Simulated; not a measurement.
# GdZn$_{2}$: single-point calculation

The run: single-point calculation of GdZn$_{2}$ (Imma, 6 atoms in the cell). Method and program: DFT, PBEsol, plane waves, PAW, spin-polarised.

The structure derives from a Materials Project entry. Figures and captions count atoms from 1; the log counts them from 0 in places.

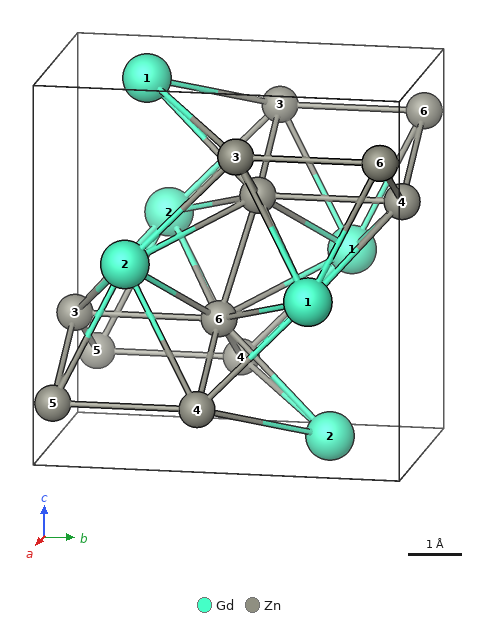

**Figure 1.** The structure as given in the input (ball-and-stick view of the cell 2 times as large as that of the calculation, set on its symmetry axes, seen slightly off an axis; atoms are numbered from 1 in the order of the input). An atom can appear more than once, as a periodic image. Near neighbours in the periodic cell (some may lie outside the picture): Gd has 12 Zn at 3.03 to 3.23 Å; Zn has 6 Gd at 3.03 to 3.23 Å and 4 Zn at 2.55 to 2.79 Å.

Input
```yaml
crystal:
  lattice:
    - [-2.2210056066, 3.5400927888, 3.7031576393]
    - [2.2210056066, -3.5400927888, 3.7031576393]
    - [2.2210056066, 3.5400927888, -3.7031576393]
  atoms:
    - { symbol: Gd, position: [0.2110223509, 0.4610223509, 0.75], spin: 7.74 }
    - { symbol: Gd, position: [0.7889776491, 0.5389776491, 0.25], spin: 7.74 }
    - { symbol: Zn, position: [0.3880490018, 0.8350006172, 0.5530483846] }
    - { symbol: Zn, position: [0.6119509982, 0.1649993828, 0.4469516154] }
    - { symbol: Zn, position: [0.2180477673, 0.1649993828, 0.0530483846] }
    - { symbol: Zn, position: [0.7819522327, 0.8350006172, 0.9469516154] }
basis:
  ecutwfc: 420
kpoints:
  mp_grid: { grid: [8, 8, 8] }
hamiltonian:
  xc: pbesol
scf:
  occupations: { method: tetrahedron_uncorrected }
  lower_state_search: "off"
output:
  forces: true
  eigenvalues: true
  stress: true
magnetization:
  spin_polarized: true
```

Hardware: 8 threads of Arm Neoverse V1, 24 GiB of memory available, shared host.

Launched with:
```bash
dft run input.yaml --threads 8 --pin off --max-ram 14336MiB --backend cpu --events-out ev --progress --plain --runs-dir out
```

Output
```
Engine: dft, aarch64-unknown-linux-gnu
Pseudopotentials: kind: paw
Pseudopotential: Gd, paw, valence charge 18, recommended cutoff 420 eV (normal), Gd.paw
Pseudopotential: Zn, paw, valence charge 12, recommended cutoff 420 eV (normal), Zn.paw
Functional definition: PBEsol
  exchange = pbesol_x
  correlation = pbesol_c
Crystal: 6 atoms, lattice volume = 116.465 Å³
Basis set: ecut = 420 eV, 2281 PW (Γ), exchange–correlation on 80×80×80 points (8 copies of the dense FFT grid, shifted against one another)
Bands: 60, of which v1, the nominal top of the filled ones, is band 42 counted from 1 (41 counted from 0)
Symmetry: 8 space group operations
Space group: Imma (ITA 74), of the structure as read, at distance tolerance 4.9e-5 Å
Magnetic group: BNS 74.554 (UNI 652), of the structure as read, at distance tolerance 4.9e-5 Å
k-points: 95 of 512
Non-local potential: Gd, projectors of the file, l = 0: 3, l = 1: 2, l = 2: 2, l = 3: 3
Non-local potential: Zn, projectors of the file, l = 0: 2, l = 1: 2, l = 2: 3, l = 3: 1
PAW form: soft (Blöchl's): semilocal exchange-correlation on the pseudo side does not see the compensation charge
PAW frozen core: Gd, regenerated for the run's functional, and the local potential with it (the file was generated under x = pbe(κ = 0.804, μ = 0.2195149727645171), c = pbe(β = 0.06672455060314922))
PAW frozen core: Zn, regenerated for the run's functional, and the local potential with it (the file was generated under x = pbe(κ = 0.804, μ = 0.2195149727645171), c = pbe(β = 0.06672455060314922))
PAW one-centre angular grid: Gd, 590 points (default); XC on 64 Gauss nodes
PAW one-centre angular grid: Zn, 590 points (default); XC on 64 Gauss nodes
Initial density: superposition of atomic densities (chi_scale 0.1, normalization cell)
Starting moments: Σ|m| = 15.48 μB on 2 of 6 sites
Initial wavefunctions: pseudopotential atomic-orbital guess
Functional: x = pbesol(κ = 0.804, μ = 0.12345679012345678), c = pbesol(β = 0.046)
SCF iter   1: F=—  HF=-31578.148418 eV  |F-HF|=—  |Δ(HF+E_count)|=         —  Δρ=2.04e-1 (↑1.62e-1 ↓2.04e-1)  dr2=5.72e0  dr2_m=3.46e1  M=16.028 μB ∫|m|=16.040 μB  β_m=1.00  ethr=3.10e-3  ⟨swp⟩=6.0  Hψ=45410  notcnv=0  defer=8
preconditioner: auto → Kerker (q_TF=auto, 2.584 Å⁻¹)  [metal: no gap  n_scr=36 (ndim 8)  ℏωp=30.8 eV  f_vac=0.000]
spin=Collinear: Kerker preconditioning applied to the charge; magnetization (m = ρ↑ − ρ↓) channel mixes plain (no charge-response kernel on spin).
SCF iter   2: F=—  HF=-31571.691382 eV  |F-HF|=—  |Δ(HF+E_count)|=    6.46e0  Δρ=1.64e-2 (↑1.54e-2 ↓1.64e-2)  dr2=9.33e-1  dr2_m=8.17e-2  M=14.884 μB ∫|m|=14.899 μB  β_m=0.30  ethr=3.10e-3  ⟨swp⟩=2.5  Hψ=24952  notcnv=0  defer=1079
SCF iter   3: F=—  HF=-31577.157358 eV  |F-HF|=—  |Δ(HF+E_count)|=    5.47e0  Δρ=2.33e-2 (↑9.06e-3 ↓2.33e-2)  dr2=9.07e-1  dr2_m=1.18e-1  M=15.164 μB ∫|m|=15.184 μB  β_m=0.30  ethr=1.11e-3  ⟨swp⟩=3.1  Hψ=24497  notcnv=0  defer=1108
SCF iter   4: F=—  HF=-31579.571965 eV  |F-HF|=—  |Δ(HF+E_count)|=    2.41e0  Δρ=1.44e-2 (↑6.65e-3 ↓1.44e-2)  dr2=3.73e-1  dr2_m=5.31e-2  M=15.057 μB ∫|m|=15.076 μB  β_m=0.30  ethr=1.08e-3  ⟨swp⟩=2.0  Hψ=17700  notcnv=0  defer=1108
SCF iter   5: F=—  HF=-31580.752657 eV  |F-HF|=—  |Δ(HF+E_count)|=    1.18e0  Δρ=8.72e-3 (↑8.72e-3 ↓4.00e-3)  dr2=4.76e-2  dr2_m=2.84e-2  M=14.894 μB ∫|m|=14.906 μB  β_m=0.30  ethr=4.44e-4  ⟨swp⟩=2.7  Hψ=22453  notcnv=0  defer=1099
SCF iter   6: F=—  HF=-31581.322177 eV  |F-HF|=—  |Δ(HF+E_count)|=   5.70e-1  Δρ=6.22e-3 (↑6.22e-3 ↓3.79e-3)  dr2=1.95e-2  dr2_m=2.12e-2  M=14.893 μB ∫|m|=14.907 μB  β_m=1.00  ethr=5.67e-5  ⟨swp⟩=2.7  Hψ=23701  notcnv=0  defer=1101
SCF iter   7: F=—  HF=-31581.557905 eV  |F-HF|=—  |Δ(HF+E_count)|=   2.36e-1  Δρ=9.56e-4 (↑9.56e-4 ↓5.98e-4)  dr2=1.03e-3  dr2_m=3.88e-4  M=14.786 μB ∫|m|=14.800 μB  β_m=0.30  ethr=2.32e-5  ⟨swp⟩=3.0  Hψ=22955  notcnv=0  defer=1101
SCF iter   8: F=—  HF=-31581.713121 eV  |F-HF|=—  |Δ(HF+E_count)|=   1.55e-1  Δρ=7.34e-4 (↑6.95e-4 ↓7.34e-4)  dr2=5.33e-4  dr2_m=3.24e-4  M=14.781 μB ∫|m|=14.795 μB  β_m=0.30  ethr=1.23e-6  ⟨swp⟩=3.5  Hψ=23536  notcnv=0  defer=1101
Mixer restart at iter 8: flushing history
spin-set hold released at iteration 8 (site moments contracting): the magnetisation degrees of freedom join the quasi-Newton model from the next iteration; the mixer history was flushed
SCF iter   9: F=—  HF=-31581.792376 eV  |F-HF|=—  |Δ(HF+E_count)|=   7.93e-2  Δρ=8.25e-4 (↑5.48e-4 ↓8.25e-4)  dr2=7.87e-4  dr2_m=3.01e-4  M=14.777 μB ∫|m|=14.791 μB  β_m=0.65  ethr=6.34e-7  ⟨swp⟩=3.1  Hψ=22912  notcnv=0  defer=1101
SCF iter  10: F=—  HF=-31581.873897 eV  |F-HF|=—  |Δ(HF+E_count)|=   8.15e-2  Δρ=4.02e-4 (↑2.33e-4 ↓4.02e-4)  dr2=4.81e-4  dr2_m=2.16e-5  M=14.752 μB ∫|m|=14.767 μB  β_m=0.82  ethr=6.34e-7  ⟨swp⟩=4.1  Hψ=28101  notcnv=0  defer=1101
SCF iter  11: F=—  HF=-31581.873757 eV  |F-HF|=—  |Δ(HF+E_count)|=   1.39e-4  Δρ=2.50e-4 (↑1.95e-4 ↓2.50e-4)  dr2=2.89e-4  dr2_m=3.26e-6  M=14.746 μB ∫|m|=14.762 μB  β_m=0.77  ethr=5.73e-7  ⟨swp⟩=2.9  Hψ=20931  notcnv=0  defer=1115
SCF iter  12: F=—  HF=-31581.873781 eV  |F-HF|=—  |Δ(HF+E_count)|=   2.34e-5  Δρ=3.92e-4 (↑1.26e-4 ↓3.92e-4)  dr2=2.06e-4  dr2_m=2.87e-5  M=14.735 μB ∫|m|=14.751 μB  β_m=0.56  ethr=3.45e-7  ⟨swp⟩=3.4  Hψ=23165  notcnv=0  defer=1115
SCF iter  13: F=—  HF=-31581.873712 eV  |F-HF|=—  |Δ(HF+E_count)|=   6.88e-5  Δρ=9.57e-5 (↑4.78e-5 ↓9.57e-5)  dr2=7.34e-6  dr2_m=3.76e-6  M=14.738 μB ∫|m|=14.754 μB  β_m=0.78  ethr=2.45e-7  ⟨swp⟩=3.4  Hψ=19409  notcnv=0  defer=1115
SCF iter  14: F=—  HF=-31581.873722 eV  |F-HF|=—  |Δ(HF+E_count)|=   1.03e-5  Δρ=2.91e-5 (↑2.37e-5 ↓2.91e-5)  dr2=1.60e-6  dr2_m=1.66e-7  M=14.734 μB ∫|m|=14.750 μB  β_m=0.67  ethr=8.74e-9  ⟨swp⟩=3.1  Hψ=22950  notcnv=0  defer=1115
SCF iter  15: F=—  HF=-31581.873722 eV  |F-HF|=—  |Δ(HF+E_count)|=   5.95e-7  Δρ=1.27e-5 (↑1.16e-5 ↓1.27e-5)  dr2=3.13e-7  dr2_m=4.41e-8  M=14.733 μB ∫|m|=14.749 μB  β_m=0.72  ethr=1.90e-9  ⟨swp⟩=2.7  Hψ=20729  notcnv=0  defer=1115
iter 16 met the thresholds in force, and the SCF goes on: an eigenvalue changes by 152.40 meV, over its tolerance of 10.00 meV (output.eigenvalues, Limitations)
SCF iter  16: F=-31581.873722 eV  HF=-31581.873722 eV  |F-HF|=1.17e-8  |Δ(HF+E_count)|=   2.23e-7  Δρ=6.48e-6 (↑2.00e-6 ↓6.48e-6)  dr2=5.34e-8  dr2_m=1.27e-8  M=14.733 μB ∫|m|=14.749 μB  β_m=0.86  ethr=1.19e-10  ⟨swp⟩=9.7  Hψ=50726  notcnv=0
iter 17 met the thresholds in force, and the SCF goes on: an eigenvalue changes by 152.40 meV, over its tolerance of 10.00 meV (output.eigenvalues, Limitations)
SCF iter  17: F=-31581.873722 eV  HF=-31581.873722 eV  |F-HF|=4.53e-9  |Δ(HF+E_count)|=   2.57e-8  Δρ=1.34e-6 (↑9.98e-7 ↓1.34e-6)  dr2=5.62e-9  dr2_m=4.00e-10  M=14.733 μB ∫|m|=14.749 μB  β_m=0.93  ethr=6.36e-11  ⟨swp⟩=1.9  Hψ=37900  notcnv=0
SCF iter  18: F=-31581.873722 eV  HF=-31581.873722 eV  |F-HF|=1.49e-10  |Δ(HF+E_count)|=  1.89e-10  Δρ=3.95e-7 (↑1.75e-7 ↓3.95e-7)  dr2=3.16e-10  dr2_m=2.48e-11  M=14.732 μB ∫|m|=14.749 μB  ethr=6.69e-12  ⟨swp⟩=1.5  Hψ=34154  notcnv=0
SCF 1 converged in 18 iterations: F = -31581.873722 eV  dr2 = 3.16e-10
  greatest PAW one-centre occupation: 0.999 electrons in one spin orbital (limit 2), on the Gd atom at site 1 (counted from 0), in its partial waves of l = 0
```

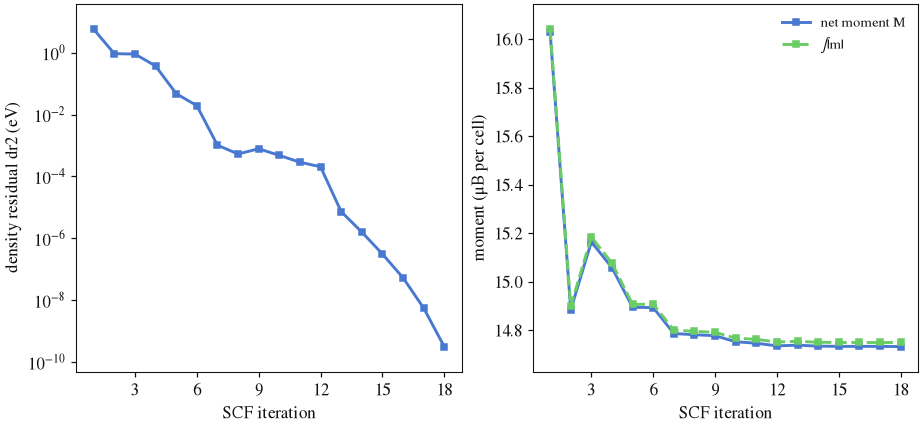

**Figure 2.** Convergence of the self-consistent field: density residual dr2 and magnetic moment against the SCF iteration. The residual falls almost steadily, with no more than small rises. The net moment goes from 16.0 to 14.7 μB per cell.

```
SCF converged after 18 iterations
an eigenvalue changed by more than its tolerance at an iteration that met the thresholds in force, so the SCF went on 2 times: the last check found none over its tolerance
Magnetization: 14.7324 μB (49.3662 up, 34.6338 down)
Absolute magnetization: 14.7515 μB (∫|ρ↑−ρ↓|, with the PAW one-centre terms)
Spin contamination: 0.0598 ħ² per cell (⟨S²⟩ above its minimum at these occupations)
Per-site moments (μB) at R_I (Å): [(7.039294846406328, 1.2484268257821094), (7.039294846406325, 1.2484268257821096), (0.011851035492899148, 1.0531404723098707), (0.011851035492899599, 1.053140472309871), (0.011851035492898938, 1.0531404723098707), (0.011851035492899085, 1.053140472309871)]
Free energy (F): -31581.873722 eV
Harris-Foulkes:  -31581.873722 eV  (|F-HF|=1.49e-10)
Internal energy: -31581.873503 eV  (E = F + TS)
E sigma→0 (E₀):  -31581.873722 eV
Entropy (-TS):   -0.000219 eV (-0.036 meV/atom)
Fermi energy:    12.413530 eV
--- Per-component energies (eV) ---
  E_band       = 232.852423
  E_kinetic    = 1335.348778
  E_local      = -10085.420287  (includes V_loc(G=0)·N_el)
  E_nonlocal   = 3021.911199
  E_hartree    = 4221.183880
  E_xc         = -1012.450013
  E_vxc        = -722.919522  (∫ρ·V_xc dr)
  E_paw        = -19835.287777  (= ΣΔE_a)
  E_vpaw       = -1758.433033  (= ΣTr[D̂ρ^β])
  E_aug_tail   = -0.001480  (compensation charges beyond the density's cutoff)
  E_ewald      = -9231.669564
  E_core_change = 4.511761  (= ΣΔE_core)
  E_smearing   = -0.000219  (= −TS)
  E_closure    = 0.000000  (closes the sum)
  Σ components = -31581.873722   (vs F -31581.873722, Δ=0.00e0)
--- Forces (eV/Å), atoms counted from 1 ---
  atom   1  Gd     0.00000000     0.00000000     0.00024614
  atom   2  Gd     0.00000000     0.00000000    -0.00024614
  atom   3  Zn     0.00000000     0.00139742    -0.00334319
  atom   4  Zn     0.00000000    -0.00139742     0.00334319
  atom   5  Zn     0.00000000     0.00139742     0.00334319
  atom   6  Zn     0.00000000    -0.00139742    -0.00334319
  max |Σ_I F_I| component: 3.47e-18 eV/Å
--- Stress (GPa, compression-positive) ---
        0.094127       0.000000       0.000000
        0.000000       0.060311       0.000000
        0.000000       0.000000      -0.091337
  P = ⅓ Tr σ = 0.0210 GPa (0.210 kbar)
--- Band table (eV; the first three rows and the last of 190) ---
  k-point 0 ↑: bands = ["-32.4925", "-32.4595", "-10.1283", "-10.0319", "-9.9161", "-9.9078", "-9.8943", "-9.7486", "4.0828", "4.9968", "5.0065", "5.0680", "5.0738", "5.0830", "5.1117", "5.2079", "5.2503", "5.3250", "5.3690", "5.4011", "5.4030", "5.4169", "5.4459", "5.5591", "5.5997", "5.6716", "5.7998", "5.8154", "5.8430", "7.9283", "7.9576", "7.9912", "8.0222", "8.0229", "8.0371", "8.0389", "8.0415", "8.0451", "8.0609", "8.0651", "8.0656", "8.0676", "8.0849", "8.1121", "10.1933", "10.7927", "11.0761", "11.2569", "11.3608", "11.9087", "12.8460", "14.3374", "15.2237", "15.4762", "16.1738", "16.1847", "16.9393", "17.1760", "18.0690", "18.4382"]
  k-point 1 ↑: bands = ["-32.4911", "-32.4605", "-10.1146", "-10.0312", "-9.9369", "-9.9014", "-9.8968", "-9.7630", "4.2744", "4.9703", "5.0174", "5.0283", "5.0772", "5.1106", "5.1546", "5.1689", "5.2237", "5.3277", "5.3317", "5.3678", "5.3971", "5.4916", "5.5096", "5.5732", "5.6022", "5.6586", "5.7785", "5.8310", "5.8680", "7.9266", "7.9582", "7.9941", "8.0164", "8.0227", "8.0354", "8.0405", "8.0463", "8.0473", "8.0576", "8.0591", "8.0596", "8.0721", "8.0815", "8.1446", "9.4474", "10.8281", "11.1495", "11.4351", "11.7182", "11.8897", "12.7510", "14.4607", "15.1348", "15.2940", "15.9828", "16.2327", "16.6262", "17.4206", "17.9836", "18.1295"]
  k-point 2 ↑: bands = ["-32.4870", "-32.4637", "-10.0772", "-10.0301", "-9.9656", "-9.9162", "-9.8930", "-9.8024", "4.7254", "4.9268", "5.0065", "5.0521", "5.0974", "5.1034", "5.1312", "5.1384", "5.2729", "5.2797", "5.3334", "5.3845", "5.3892", "5.5336", "5.6089", "5.6138", "5.6207", "5.6614", "5.7809", "5.8043", "5.9363", "7.9360", "7.9515", "7.9970", "8.0096", "8.0243", "8.0274", "8.0426", "8.0437", "8.0455", "8.0566", "8.0569", "8.0626", "8.0708", "8.0734", "8.2758", "8.6378", "10.2433", "11.4135", "11.7668", "11.7809", "11.9159", "12.6503", "13.8260", "14.3154", "16.1585", "16.2240", "16.4265", "16.8757", "17.4713", "17.5482", "17.8586"]
  k-point 94 ↓: bands = ["-29.3940", "-29.3778", "-7.9358", "-7.8709", "-7.6865", "-7.6023", "-7.5463", "-7.3865", "4.9279", "5.0007", "5.0319", "5.0413", "5.0936", "5.1329", "5.1985", "5.2537", "5.2596", "5.2646", "5.3492", "5.4095", "5.5234", "5.5344", "5.5767", "5.5887", "5.6732", "5.7579", "5.7995", "5.8316", "7.0216", "7.5728", "7.6800", "9.4543", "12.1220", "12.3724", "12.8925", "12.9784", "12.9859", "13.0901", "13.1077", "13.1308", "13.1588", "13.1653", "13.1858", "13.1943", "13.2258", "13.2384", "13.2797", "13.4929", "13.9934", "14.1800", "14.7558", "14.8974", "15.2748", "15.8457", "15.8950", "16.3018", "16.3236", "17.0025", "17.1630", "17.8639"]
```

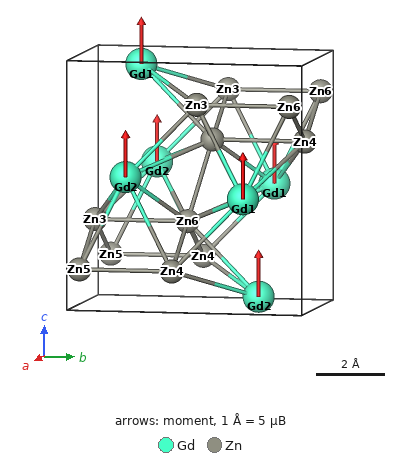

**Figure 3.** Magnetic moments of the sites as red arrows (ball-and-stick view of the cell 2 times as large as that of the calculation, set on its symmetry axes, seen slightly off an axis; atoms are numbered from 1 in the order of the input); small moments hardly show. The run is collinear, so the axis drawn is arbitrary. Site moments: Gd1, Gd2 (7.04 μB). They are counted near the atoms and needn't add up to the moment of the cell.

Results in brief

| quantity | value |
| --- | --- |
| outcome | converged |
| space group (tolerance 0.01 Å) | Imma (74) |
| electrons treated | 84 |
| free energy | −31581.8737 eV |
| Fermi energy | 12.414 eV |
| gap on the k-point mesh | none (metallic) |
| net moment of the cell | 14.73 μB |
| integrated absolute moment | 14.75 μB |
| pressure | 0.02 GPa |
| largest force (length of the vector) | 0.004 eV/Å |
| wall time | 29 s (CPU time 3.7 min) |
| peak memory | 1.3 GiB |

Notes

Settings chosen away from the usual ones: scf.occupations.width removed; scf.occupations.method set to tetrahedron_uncorrected (from gaussian).
